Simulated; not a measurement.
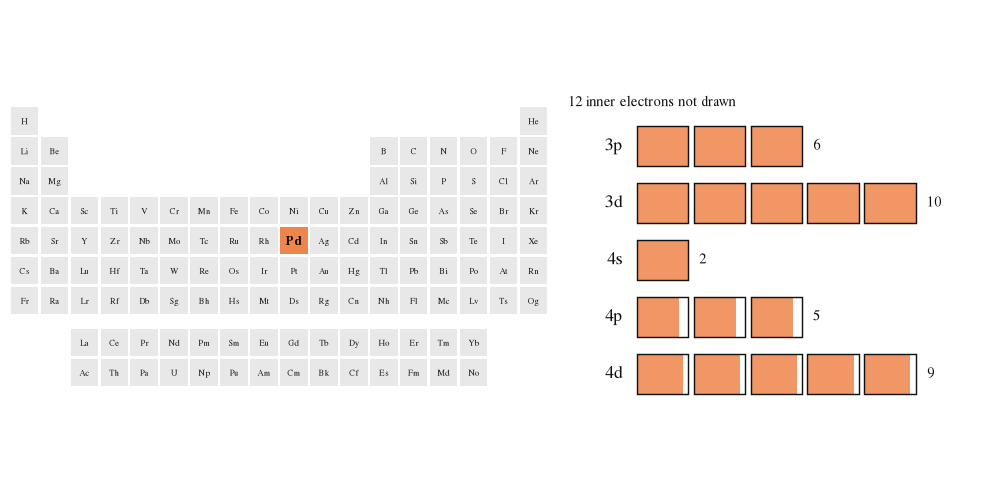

Fig. 1: Left, the place of palladium in the periodic table; right, the outer shells as the input fills them: a box for each of the 2l + 1 orbitals, shaded by the share of the shell that is filled, with the electron count at the right.

# Run report: Pd²⁺, atomic calculation

The Pd²⁺ ion in the configuration [Ar] 3d10 4s2 4p5 4d9 (4p1/2: 1, 4p3/2: 4, 4d3/2: 4, 4d5/2: 5). Computed at this level: Dirac Kohn-Sham, BLYP, spin-unpolarised, spherical densities, finite nucleus (the in-house radial solver).

**Input**
```
Z 46
configuration [Ar] 3d10 4s2 4p1 4p4 4d4 4d5
relativity Dirac
functional b88,lyp
spin unpolarised
j_filling energy
nucleus finite rms 4.5318 fm
c 137.035999084
```

Energies in input and log are in hartree, lengths in bohr (the nuclear radius in fm).

Hardware: 1 CPU thread, shared host.

**Log**
```
1s1/2   1   2.0000        -888.79990803
2s1/2   1   2.0000        -130.62237436
2p1/2   1   2.0000        -121.25688975
2p3/2   1   4.0000        -115.39447141
3s1/2   1   2.0000         -24.38885903
3p1/2   1   2.0000         -20.69039160
3p3/2   1   4.0000         -19.66857089
3d3/2   1   4.0000         -13.11268336
3d5/2   1   6.0000         -12.90888711
4s1/2   1   2.0000          -4.11351572
4p1/2   1   1.0000          -2.96001166
4p3/2   1   4.0000          -2.79105455
4d3/2   1   4.0000          -1.04869426
4d5/2   1   5.0000          -1.02861053
Etot -5044.410523156375
Ekin 5268.724772547495
Encl -12183.565632051683
Eh 2014.280935957785
Exc -143.85059960997268
err 5.6757057773461646e-09
it 14
```

**Slater integrals of the outer shells (hartree)**

| integral | value |
| --- | --- |
| F0(4d5/2,4d5/2) | 0.6664 |
| F2(4d5/2,4d5/2) | 0.3307 |
| F4(4d5/2,4d5/2) | 0.2157 |
| F0(4d5/2,4d3/2) | 0.6703 |
| F2(4d5/2,4d3/2) | 0.3326 |
| F4(4d5/2,4d3/2) | 0.2170 |
| G0(4d5/2,4d3/2) | 0.6696 |
| G2(4d5/2,4d3/2) | 0.3325 |
| G4(4d5/2,4d3/2) | 0.2169 |
| F0(4d5/2,4p3/2) | 0.7487 |
| F2(4d5/2,4p3/2) | 0.3676 |
| G1(4d5/2,4p3/2) | 0.4622 |
| G3(4d5/2,4p3/2) | 0.2821 |
| F0(4d5/2,4p1/2) | 0.7567 |

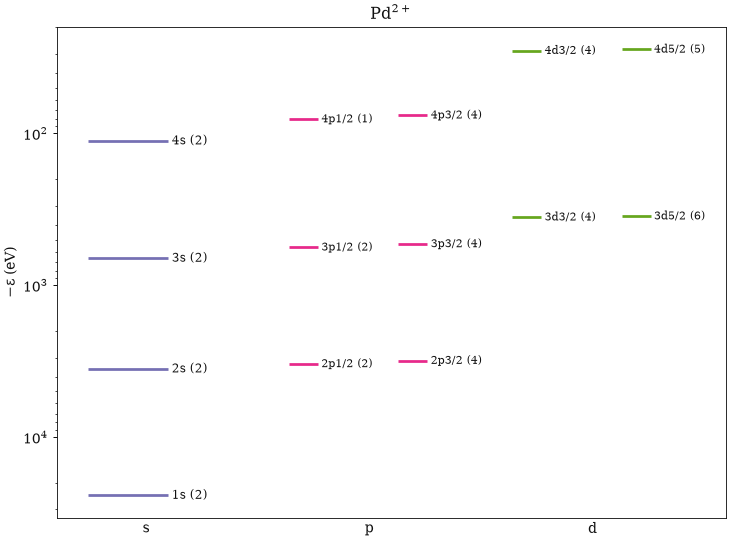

Fig. 2: All occupied levels, on a logarithmic scale of binding energy, are drawn (occupations in brackets, the lower j at the left of each column). The highest occupied level is 4d5/2 at −28.0 eV. The highest 4 occupied levels, from the top down, are 4d5/2 (−28.0 eV), 4d3/2 (−28.5 eV), 4p3/2 (−75.9 eV), 4p1/2 (−80.5 eV). Spin-orbit splittings: 4d 0.547 eV, 4p 4.60 eV, 3d 5.55 eV, 3p 27.8 eV.

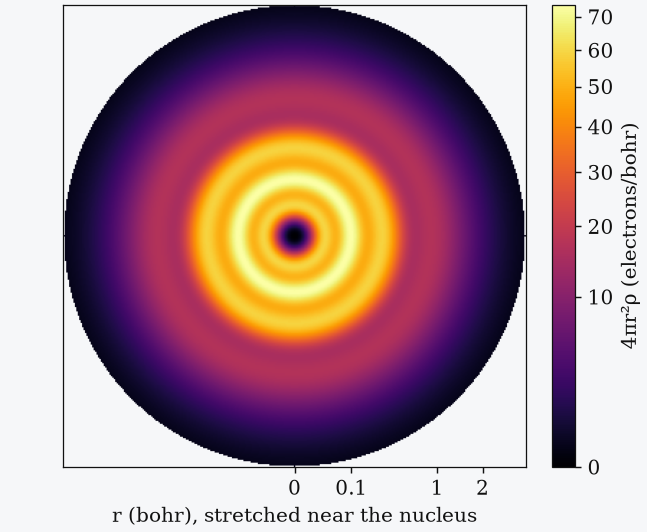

Fig. 3: The radial density 4πr²ρ as a disc about the nucleus, with the radius drawn as r to the power 0.4. There are 4 maxima, at r = 0.0224, 0.0986, 0.297 and 0.904 bohr, parted by minima at 0.0446, 0.195 and 0.683 bohr, inside which lie 2.0, 11.2 and 29.1 electrons.

**Key numbers**

```
                       quantity                value
                        outcome            converged
                   total energy   −5044.4105 hartree
                 kinetic energy    5268.7248 hartree
        electron–nucleus energy  −12183.5656 hartree
                 Hartree energy    2014.2809 hartree
    exchange–correlation energy  −143.850600 hartree
radius at density 0.001 e/bohr³            3.38 bohr
                 SCF iterations                   14
```

Time and hardware: the run behind this took 0.15 s of wall time on one thread (processor not recorded).
